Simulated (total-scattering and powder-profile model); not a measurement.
# When intensities mislead: texture in Sr₃Ca₂P₃O₁₂F

Sr₃Ca₂P₃O₁₂F (space group P1, No. 1), with a = 7.163 Å, b = 9.727 Å, c = 9.730 Å, α = 119.9°, β = 90.1° and γ = 90.0° (computed by DFT). The lines were simulated for Cu Kα₁ and Kα₂ radiation, once for crystallites that point in all directions alike and once for a sample with a preferred orientation. Lines that stand closer than their width are drawn as one, and each pattern is scaled to its own strongest.

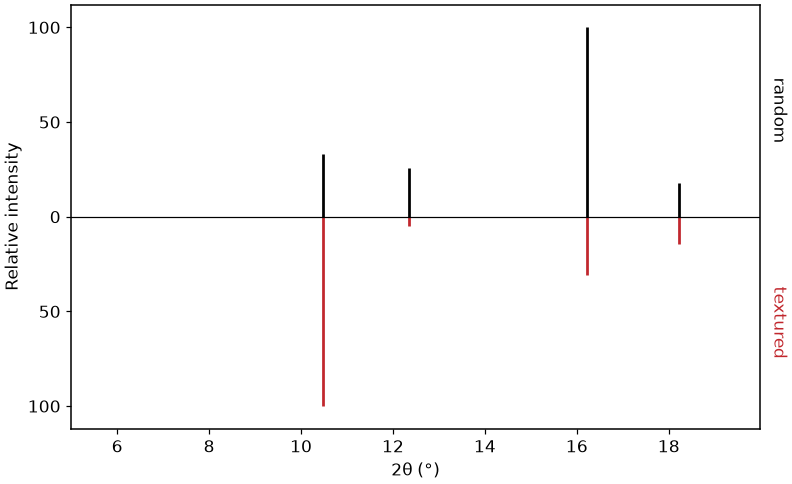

(101) and (111̄) at 16.2° change most, from 100 % to 31 % of the strongest peak. The texture follows the March–Dollase function with parameter 0.5, under 1: crystallites lie mostly with (001) planes parallel to the sample's surface, as plates do, and reflections of planes near to them gain. All lines stay in place. Only the intensities mislead, for instance when they are used to find atomic positions or phase fractions. Whether Sr₃Ca₂P₃O₁₂F takes this structure at room conditions isn't tested here.
